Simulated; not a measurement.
# YN (Fm-3m): from the cell to its phonons, part 2 of 3

Aim: the vibrations of YN (Fm-3m), their spectra, and whether the structure is stable.

DFT PBEsol, scalar-relativistic, plane waves, PAW.

So far. Step 3 (Relaxing to small forces for the phonons): The forces vanish by symmetry and the pressure is -0.002 GPa, within the tolerances set. The cell now holds 14.32 Å³/atom. The relaxed cell has a = 4.856 Å (conventional setting).

### Step 4. Linear response at the zone centre

The zone centre comes first: it holds the modes that light can see, as far as symmetry allows. No field response is asked.

The input, input.yaml:

```yaml
crystal:
  lattice:
    - [0.0, 2.4281564098, 2.4281564098]
    - [2.4281564098, 0.0, 2.4281564098]
    - [2.4281564098, 2.4281564098, 0.0]
  atoms:
    - { symbol: "Y", position: [0.0, 0.0, 0.0] }
    - { symbol: "N", position: [0.5, 0.5, 0.5] }
kpoints:
  mp_grid: { grid: [12, 12, 12] }
hamiltonian:
  xc: pbesol
scf:
  occupations: { method: gaussian, width: 0.01 }
output:
  eigenvalues: true
phonons:
  method: dfpt
```

The run is started by

```console
$ dft run input.yaml --threads 4 --pin off --max-ram 7168MiB --backend cpu --events-out ev --progress --plain --runs-dir out
```

Numbers of over 12 decimals in the logs are rounded to 6 here.

The log of the run:

```text
[...]
Crystal: 2 atoms, lattice volume = 28.633 Å³
Basis set: ecut = 420 eV, 537 PW (Γ), exchange–correlation on 48×48×48 points (8 copies of the dense FFT grid, shifted against one another)
Bands: 12, of which v1, the nominal top of the filled ones, is band 8 counted from 1 (7 counted from 0)
Symmetry: 48 space group operations
k-points: 163 of 1728 (irreducible under 8 space group operations, time reversal used)
[...]
SCF iter   1: F=—  HF=-4177.255844 eV  |F-HF|=—  |Δ(HF+E_count)|=         —  Δρ=1.43e-2  dr2=6.91e-2  ethr=1.77e-3  ⟨swp⟩=6.0  Hψ=10473  notcnv=0
[...]
SCF iter   7: F=-4177.241606 eV  HF=-4177.241606 eV  |F-HF|=9.09e-13  |Δ(HF+E_count)|=  2.36e-11  Δρ=7.44e-8  dr2=4.17e-13  ethr=1.00e-12  ⟨swp⟩=5.2  Hψ=7630  notcnv=0
SCF 1 converged in 7 iterations: F = -4177.241606 eV  dr2 = 4.17e-13
[...]
DFPT response loops at Γ: preconditioner auto → none (the input reference at scf.mixing.eps_inf says where Resta's filter doesn't serve); β = 0.50; Broyden in place of MSR1
SCF converged after 7 iterations
Free energy (F): -4177.241606 eV
[...]
Internal energy: -4177.241606 eV  (E = F + TS)
E sigma→0 (E₀):  -4177.241606 eV
Fermi energy:    12.139419 eV
[...]
--- Band table (eV; the first three rows and the last of 163) ---
  k-point 0: bands = [... 4 lower, -0.7896, 12.1017, 12.1017, 12.1017, 15.2296, 15.2296, 15.2296, 16.3730]
  k-point 1: bands = [... 4 lower, -0.6580, 11.6374, 11.8470, 11.8470, 15.2886, 15.4086, 15.4086, 16.7892]
  k-point 2: bands = [... 4 lower, -0.3078, 10.6564, 11.2820, 11.2820, 15.4312, 15.8938, 15.8938, 17.7483]
  k-point 162: bands = [... 4 lower, 0.1644, 9.8926, 10.5532, 10.5532, 16.1191, 16.1191, 19.6155, 20.2292]
--- Phonons (Γ-DFPT): 2 representative perturbations + reference, on 163 of 1728 k-points (Σ response iterations 6) ---
  k mesh reduced under 8 symmetry operations, with k and −k counted as one. Each operation leaves every solved perturbation unchanged. A smaller set is not used because it would not reduce the number of displacements times k-points to solve
  ASR residual: 2.222e-5 → 0.000e0 eV/Å²; symmetrization residual: 2.859e-7 eV/Å²
  ASR residual per site (eV/Å²): 1.41e-5 2.22e-5
  Γ frequencies (cm⁻¹): 0.00 0.00 0.00 168.16 168.16 168.16
  non-analytic LO–TO correction: not included (Born effective charges unavailable; polar crystals: no LO–TO splitting at Γ)
```

The job ended after 3.7 s (4 threads of Arm Neoverse V1, shared host; peak memory 0.45 GiB).

The column dr2 measures how far the density is from self-consistency, as an energy; F and HF (Harris–Foulkes) agree once it is small.

Numbers from this step:

```
sum-rule residual before enforcement                    : 2.22e-5 eV/Å²
point group                                             : m-3m
highest optical mode at the zone centre (no LO-TO term) : 168.2 cm⁻¹
lowest optical zone-centre mode                         : 168.2 cm⁻¹
```

Without the LO-TO term. Patterns of degenerate modes are one choice out of their space. The modes at Γ (shares of kinetic energy by element, %):

| mode | frequency (cm⁻¹) | symmetry | Y % | N % |
| --- | --- | --- | --- | --- |
| 1 | 0.0 | acoustic | 86 | 14 |
| 2 | 0.0 | acoustic | 86 | 14 |
| 3 | 0.0 | acoustic | 86 | 14 |
| 4 | 168.2 | T1u | 14 | 86 |
| 5 | 168.2 | T1u | 14 | 86 |
| 6 | 168.2 | T1u | 14 | 86 |

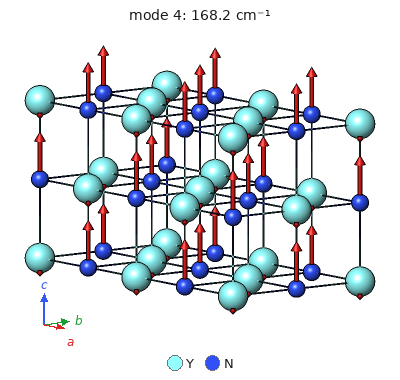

Displacement patterns of mode 4 at Γ; arrows are exaggerated. 2×1×1 conventional cells are drawn. Some periodic images of atoms are drawn too.

Before it was imposed, the acoustic sum rule was missed by 2.2e-5 eV/Å². Small misses are needed for a sound result but don't prove that mesh and cutoff are converged. The lowest optical mode is real, 168 cm⁻¹.

### Step 5. Response at finite wavevector

Stability and thermal properties need the whole zone. Linear response on a 4×4×4 q mesh gives force constants as far as a supercell of that size would.

Changes to input.yaml since step 4:

```diff
@@ -18 +18,8 @@
   method: dfpt
+  qmesh: [4, 4, 4]
+  temperatures: { t_max: 1000, t_step: 50 }
+  qpath:
+    path:
+      - [[0.0, 0.0, 0.0], [0.5, 0.0, 0.5], [0.625, 0.25, 0.625]]
+      - [[0.375, 0.375, 0.75], [0.0, 0.0, 0.0], [0.5, 0.5, 0.5], [0.5, 0.25, 0.75], [0.5, 0.0, 0.5]]
+    npoints: 10
```

The log of the run:

```text
[...]
Crystal: 2 atoms, lattice volume = 28.633 Å³
Basis set: ecut = 420 eV, 537 PW (Γ), exchange–correlation on 48×48×48 points (8 copies of the dense FFT grid, shifted against one another)
Bands: 12, of which v1, the nominal top of the filled ones, is band 8 counted from 1 (7 counted from 0)
Symmetry: 48 space group operations
k-points: 72 of 1728
[...]
SCF iter   1: F=—  HF=-4177.255907 eV  |F-HF|=—  |Δ(HF+E_count)|=         —  Δρ=1.44e-2  dr2=6.92e-2  ethr=1.77e-3  ⟨swp⟩=6.0  Hψ=4648  notcnv=0
[...]
SCF iter   7: F=-4177.241606 eV  HF=-4177.241606 eV  |F-HF|=1.82e-12  |Δ(HF+E_count)|=  2.46e-11  Δρ=7.47e-8  dr2=4.27e-13  ethr=1.00e-12  ⟨swp⟩=5.2  Hψ=3356  notcnv=0
SCF 1 converged in 7 iterations: F = -4177.241606 eV  dr2 = 4.27e-13
[...]
SCF iter   8: F=-4177.241606 eV  HF=-4177.241606 eV  |F-HF|=0.00e0  |Δ(HF+E_count)|=  9.09e-13  Δρ=1.55e-9  dr2=7.29e-16  ethr=1.00e-12  ⟨swp⟩=1.0  Hψ=2016  notcnv=0
SCF 2 converged in 8 iterations: F = -4177.241606 eV  dr2 = 7.29e-16
k-points: 163 of 1728 (irreducible under 8 space group operations, time reversal used)
[...]
SCF iter   3: F=-4177.241606 eV  HF=-4177.241606 eV  |F-HF|=6.37e-12  |Δ(HF+E_count)|=  1.91e-11  Δρ=1.71e-7  dr2=8.04e-12  ethr=1.00e-12  ⟨swp⟩=1.0  Hψ=4739  notcnv=0
SCF 3 converged in 3 iterations: F = -4177.241606 eV  dr2 = 8.04e-12
NSCF: frozen V_eff on 150 k-points
[...]
── the response to a field inside a basis, on 14×14×14 k-points: an SCF that follows is theirs, and a resumed run solves both again ──
Bands: 9, of which v1, the nominal top of the filled ones, is band 8 counted from 1 (7 counted from 0)
k-points: 280
[...]
Eigensolver: Dense (280 Hₖ)
SCF iter   1: F=—  HF=-4177.242707 eV  |F-HF|=—  |Δ(HF+E_count)|=         —  Δρ=2.51e-4  dr2=3.51e-6  ethr=1.00e-1
[...]
SCF iter   4: F=-4177.242710 eV  HF=-4177.242710 eV  |F-HF|=3.31e-9  |Δ(HF+E_count)|=   2.60e-7  Δρ=7.11e-6  dr2=4.23e-9  ethr=5.54e-9
SCF 1 converged in 4 iterations: F = -4177.242710 eV  dr2 = 4.23e-9
[...]
DFPT response loops at q = (0, 0, 0.25) (fractional): preconditioner auto → Resta (q_TF=auto, 2.476 Å⁻¹)  ε∞=28.2 (no band partly filled); β = 1.00, the filter's whole step (`scf.mixing.beta` (0.50) is not read by the response loops at its default; to damp them type it under 1.00, their step now; it binds the ground state too); Broyden in place of MSR1
[...]
SCF converged after 7 iterations
Free energy (F): -4177.241606 eV
[...]
Internal energy: -4177.241606 eV  (E = F + TS)
E sigma→0 (E₀):  -4177.241606 eV
Fermi energy:    12.139419 eV
[...]
--- Band table (eV; the first three rows and the last of 72) ---
  k-point 0: bands = [... 4 lower, -0.7896, 12.1017, 12.1017, 12.1017, 15.2296, 15.2296, 15.2296, 16.3730]
  k-point 1: bands = [... 4 lower, -0.6580, 11.6374, 11.8470, 11.8470, 15.2886, 15.4086, 15.4086, 16.7892]
  k-point 2: bands = [... 4 lower, -0.3078, 10.6564, 11.2820, 11.2820, 15.4312, 15.8938, 15.8938, 17.7483]
  k-point 71: bands = [... 4 lower, 0.1644, 9.8926, 10.5532, 10.5532, 16.1191, 16.1191, 19.6155, 20.2292]
--- Phonons (Γ-DFPT): 2 representative perturbations + reference (Σ response iterations 6) ---
  ASR residual: 2.210e-5 → 0.000e0 eV/Å²; symmetrization residual: 4.923e-7 eV/Å²
  ASR residual per site (eV/Å²): 1.66e-5 2.21e-5
  Γ frequencies (cm⁻¹): 0.00 0.00 0.00 168.16 168.16 168.16
  Unit cell's response to a homogeneous field: 3 representative field directions (Σ response iterations 12)
  ε∞ (high-frequency dielectric tensor):
       15.096325     0.000000    -0.000000
        0.000000    15.096325     0.000000
       -0.000000     0.000000    15.096325
  ε⁰ (static dielectric tensor): not given — the deck does not say what the cell's rigid motions are, and on a molecule in a box or a wire the rigid rotations would enter the sum over the modes at Γ. For a crystal or a slab, whose only rigid motions are the translations, set phonons.rigid_motions: translations.
  Born effective charges Z* (e; rows j = field, columns β = displacement):
    site 0:
         4.75965   -0.00000    0.00000
         0.00000    4.75965   -0.00000
        -0.00000    0.00000    4.75965
    site 1:
        -4.75965    0.00000   -0.00000
        -0.00000   -4.75965    0.00000
         0.00000   -0.00000   -4.75965
  Z* charge neutrality: 1.938e-3 e pre-enforcement
  solved inside a basis spanned on the 12×12×12 k-mesh, on 14×14×14 k-points transformed towards the longest dipole: ε∞ is read to err by 5.3e-2, Z* by 1.9e-2 e; Z* is corrected for what the basis lacks
  optical modes at Γ without the LO–TO term, one row a degenerate level:
      ω (cm⁻¹)  modes    IR ((D/Å)²/amu)
        168.16      3           129.5766
  optical modes at Γ + LO–TO along q̂ = [1.0000, 0.0000, 0.0000]:
      ω (cm⁻¹)  modes    IR ((D/Å)²/amu)
        168.16      2            86.3844
        491.33      1            43.1922
  optical modes at Γ + LO–TO along q̂ = [0.0000, 1.0000, 0.0000]:
      ω (cm⁻¹)  modes    IR ((D/Å)²/amu)
        168.16      2            86.3844
        491.33      1            43.1922
  optical modes at Γ + LO–TO along q̂ = [0.0000, 0.0000, 1.0000]:
      ω (cm⁻¹)  modes    IR ((D/Å)²/amu)
        168.16      2            86.3844
        491.33      1            43.1922
--- Phonons (arbitrary-q DFPT): 8 irreducible q on the 4×4×4 mesh ---
  q = [0.0000, 0.0000, 0.0000] (star 1, of the zone-centre solve; hermiticity 7.82e-7, symmetrization 3.27e-13): -0.00 0.00 0.00 168.16 168.16 168.16
  q = [0.0000, 0.0000, 0.2500] (star 8, 2 solved perturbations on 936 of 1728 k-point pairs; hermiticity 1.14e-7, symmetrization 3.71e-14): 106.56 106.56 208.18 317.88 317.88 553.06
[...]
q = [0.0000, 0.2500, 0.2500] (star 6, 4 solved perturbations in 1608 linear systems a pass and spin channel, the states on 510 of 1728 k-point pairs; hermiticity 3.75e-8, symmetrization 1.63e-14): 125.72 125.72 195.64 270.47 270.47 526.39
[...]
sum rule: each row above includes the acoustic sum rule's correction from the zone centre's row sums; it moved no ω² by more than (0.65 cm⁻¹)²
  mesh force constants: q→R imaginary residual 1.68e-18; ASR residual 2.210e-5 → 0.000e0 eV/Å²; symmetrization residual 8.882e-15 eV/Å²
  interpolated dispersion: 63 rows × 6 modes
  density of states and harmonic sums: on the 24×24×24 q-mesh, interpolated from the force constants of a 4×4×4 supercell (with the dipole–dipole term)
  largest difference from the sums on the solved wave vectors: F 7.41e-3 eV, S 1.15e-5 and C_V 3.97e-6 eV/K
  zero-point energy: 0.108687 eV/cell   skipped modes (ω ≤ 0): 3   left out of the sums: 3.62e-5 of the cell's modes: C_V's classical limit lies that fraction below 3 k_B per atom; for a crystal, a wire or a layer, F and S can be off by more, and a phonons.interpolated_qmesh denser along its periods is the remedy for the sampling
```

It took 1.9 min on 4 threads; peak memory 1.7 GiB.

Numbers from this step:

```yaml
sum_rule_residual_before_enforcement: 2.21e-5 eV/Å²
lowest_frequency_on_the_path: 0 cm⁻¹
highest_frequency_on_the_path_or_at_a_solved_wavevector: 563.6 cm⁻¹
mean_frequency: 292.2 cm⁻¹
debye_temperature_second_moment: 594 K
logarithmic_mean_frequency: 262.1 cm⁻¹
lowest_mode_on_the_q_mesh_acoustic_modes_at_gamma_apart: 106.6 cm⁻¹
zero_point_energy_per_atom: 54.34 meV
heat_capacity_at_300_k: 20.86 J/(mol atoms K)
vibrational_entropy_at_300_k: 21.47 J/(mol atoms K)
```

Frequencies (cm⁻¹) solved at each irreducible wavevector; negative means imaginary. Frequencies by wavevector, by row:

| q in reciprocal lattice units | star | mode 1 | mode 2 | mode 3 | mode 4 | mode 5 | mode 6 |
| --- | --- | --- | --- | --- | --- | --- | --- |
| 0 0 0 | 1 | 0 | 0 | 0 | 168.2 | 168.2 | 168.2 |
| 0 0 0.25 | 8 | 106.6 | 106.6 | 208.2 | 317.9 | 317.9 | 553.1 |
| 0 0 -0.5 | 4 | 141.3 | 141.3 | 307.2 | 381.2 | 381.2 | 557.1 |
| 0 0.25 0.25 | 6 | 125.7 | 125.7 | 195.6 | 270.5 | 270.5 | 526.4 |
| 0 0.25 -0.5 | 24 | 157.1 | 181.9 | 254.3 | 344.2 | 395.3 | 493.2 |
| 0 0.25 -0.25 | 12 | 139.1 | 176.8 | 253.9 | 360.9 | 380.8 | 531.5 |
| 0 -0.5 -0.5 | 3 | 148.9 | 148.9 | 233.6 | 253.9 | 253.9 | 442.2 |
| 0.25 -0.5 -0.25 | 6 | 207 | 209.7 | 209.7 | 396.7 | 396.7 | 435.8 |

Interpolated from a 4×4×4 q mesh, with the LO-TO term (at Γ the limit along the path; where Γ stands inside the path, tables give the limit on arrival). Phonon branches along the path, in cm⁻¹:

| point | branch 1 | branch 2 | branch 3 | branch 4 | branch 5 | branch 6 |
| --- | --- | --- | --- | --- | --- | --- |
| Γ | 0 | 0 | 0 | 168 | 168 | 491 |
| X | 149 | 149 | 234 | 254 | 254 | 442 |
| U | 163 | 220 | 228 | 340 | 421 | 441 |
| jump to K | 163 | 220 | 228 | 340 | 421 | 441 |
| Γ | 0 | 0 | 0 | 168 | 168 | 491 |
| L | 141 | 141 | 307 | 381 | 381 | 557 |
| W | 207 | 210 | 210 | 397 | 397 | 436 |
| X | 149 | 149 | 234 | 254 | 254 | 442 |

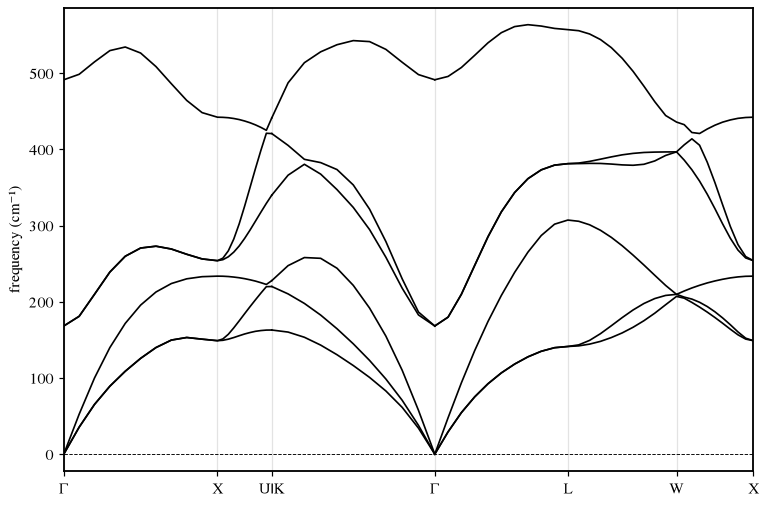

Phonon branches along the path.

The phonon density of states has structure finer than the step of the table below, so its rows give means over 25 cm⁻¹, whole bins alone (the curve runs from 2.5 to 562 cm⁻¹). Peaks (cm⁻¹: height): 157.5: 0.0358, 232.5: 0.0257, 377.5: 0.0342, 537.5: 0.0165.

Tetrahedra on a 24×24×24 mesh, mean over bins of 5 cm-1. Interpolated from a 4×4×4 q mesh. The phonon density of states by wavenumber; means over each step:

| wavenumber (cm⁻¹) | phonon density of states (1/cm⁻¹/cell) |
| --- | --- |
| 25 | 1.1e-4 |
| 50 | 5.9e-4 |
| 75 | 0.00190 |
| 100 | 0.00508 |
| 125 | 0.0125 |
| 150 | 0.0299 |
| 175 | 0.0222 |
| 200 | 0.0131 |
| 225 | 0.0138 |
| 250 | 0.0151 |
| 275 | 0.0123 |
| 300 | 0.00984 |
| 325 | 0.0102 |
| 350 | 0.0142 |
| 375 | 0.0259 |
| 400 | 0.0128 |
| 425 | 0.00182 |
| 450 | 0.00483 |
| 475 | 0.00508 |
| 500 | 0.00695 |
| 525 | 0.0118 |
| 550 | 0.00972 |

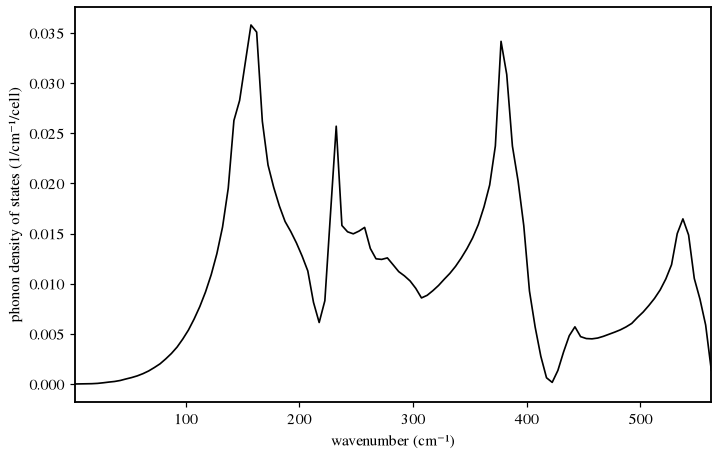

Phonon density of states against wavenumber.

The partial phonon density of states has structure finer than the step of the table below, so its rows give means over 50 cm⁻¹, whole bins alone (the curve runs from -10 to 590 cm⁻¹). Peaks (cm⁻¹: height): N 378.8: 0.0309, 537.4: 0.0148; Y 159.9: 0.0338, 231.6: 0.0184.

Phonopy on the run's constants, 21x21x21 mesh, Gaussian sigma 4.3 cm-1. Interpolated from a 4×4×4 q mesh. Partial phonon density of states against wavenumber; means over each step; values in 1/cm⁻¹/cell:

| wavenumber (cm⁻¹) | N | Y |
| --- | --- | --- |
| 50 | 5.2e-5 | 6.7e-4 |
| 100 | 1.8e-4 | 0.00546 |
| 150 | 3.1e-4 | 0.0248 |
| 200 | 7.0e-4 | 0.0128 |
| 250 | 0.00267 | 0.0128 |
| 300 | 0.00783 | 0.00249 |
| 350 | 0.0149 | 1.3e-4 |
| 400 | 0.0141 | 1.8e-4 |
| 450 | 0.00420 | 1.0e-4 |
| 500 | 0.00702 | 2.1e-4 |
| 550 | 0.00799 | 4.1e-4 |

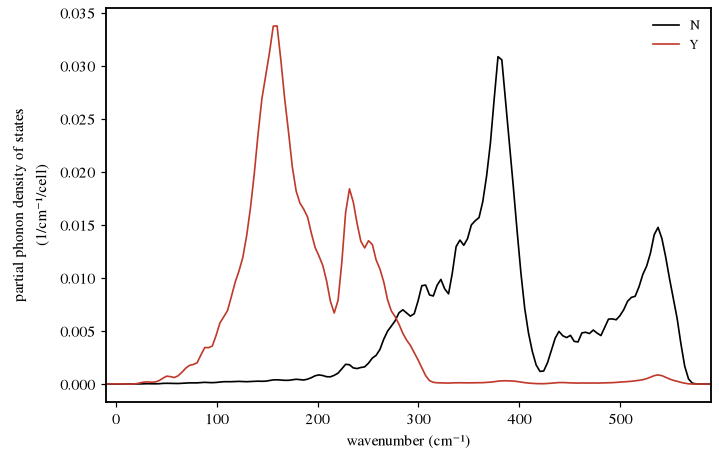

Partial phonon density of states against wavenumber.

Second derivatives of the energy by pair, one row for each kind of neighbour of each atom listed. Each entry sums the pair over the periodic images of the supercell that the q mesh stands for, and in a polar crystal it holds the long-range dipole part too. Force constants by pair, by row:

| atom | neighbour | distance (Å) | third of the trace (eV/Å²) | along the pair's line (eV/Å²) |
| --- | --- | --- | --- | --- |
| Y1 | itself | 0 | 12.82 | – |
| Y1 | N | 2.428 | -0.8714 | 0.0167 |
| Y1 | Y | 3.434 | -0.5644 | -3.168 |
| Y1 | N | 4.206 | -0.0418 | 0.4034 |
| Y1 | Y | 4.856 | -0.3864 | -1.293 |
| Y1 | N | 5.43 | 0.1221 | 0.4933 |
| Y1 | Y | 5.948 | -0.0241 | -0.1878 |
| Y1 | Y | 6.868 | -0.0795 | -0.3657 |
| Y1 | N | 7.284 | 0.0406 | 0.1188 |
| N2 | itself | 0 | 8.47 | – |
| N2 | Y | 2.428 | -0.8714 | 0.0167 |
| N2 | N | 3.434 | -0.1495 | -1.299 |
| N2 | Y | 4.206 | -0.0418 | 0.4034 |
| N2 | N | 4.856 | -0.481 | -1.296 |
| N2 | Y | 5.43 | 0.1221 | 0.4933 |
| N2 | N | 5.948 | -0.0108 | -0.1336 |
| N2 | N | 6.868 | -0.1625 | -0.4817 |
| N2 | Y | 7.284 | 0.0406 | 0.1188 |

Harmonic thermodynamic functions per atom, from the density of states. Interpolated from a 4×4×4 q mesh. Thermodynamic functions, by row:

| T (K) | F_vib (meV/atom) | S (J/mol-atom/K) | C_V (J/mol-atom/K) |
| --- | --- | --- | --- |
| 0 | 54.34 | 0 | 0 |
| 50 | 54.25 | 0.795 | 2.489 |
| 100 | 52.96 | 4.522 | 8.943 |
| 200 | 43.49 | 13.68 | 17.31 |
| 300 | 25.12 | 21.47 | 20.86 |
| 400 | -0.48 | 27.71 | 22.46 |
| 500 | -31.93 | 32.83 | 23.3 |
| 600 | -68.24 | 37.12 | 23.78 |
| 700 | -108.7 | 40.81 | 24.07 |
| 800 | -152.7 | 44.04 | 24.27 |
| 900 | -199.8 | 46.91 | 24.41 |
| 1000 | -249.8 | 49.48 | 24.51 |

Harmonic mean-square displacement, third of the trace. Interpolated from a 4×4×4 q mesh. Mean square displacements, by row:

| T (K) | Y1 U_eq (Å²) | N2 U_eq (Å²) |
| --- | --- | --- |
| 0 | 0.00112 | 0.00323 |
| 100 | 0.00146 | 0.00336 |
| 300 | 0.00331 | 0.00497 |
| 600 | 0.0064 | 0.0086 |

Symmetry leaves 8 wavevectors to solve. The lowest mode among them, the acoustic zeros apart, lies at q = (0, 0, 0.25) and is real, 107 cm⁻¹.

(Continued in part 3 of 3.)

[Logs are printed without paths, hosts, clocks, repeated set-up lines and the standing remarks that a program may print on its own settings, such as how far it seeks lower states.]

[Hosts, paths, dates, database ids (printed as entryN), source tags and the programs' standing remarks are cut or masked in the printed files.]
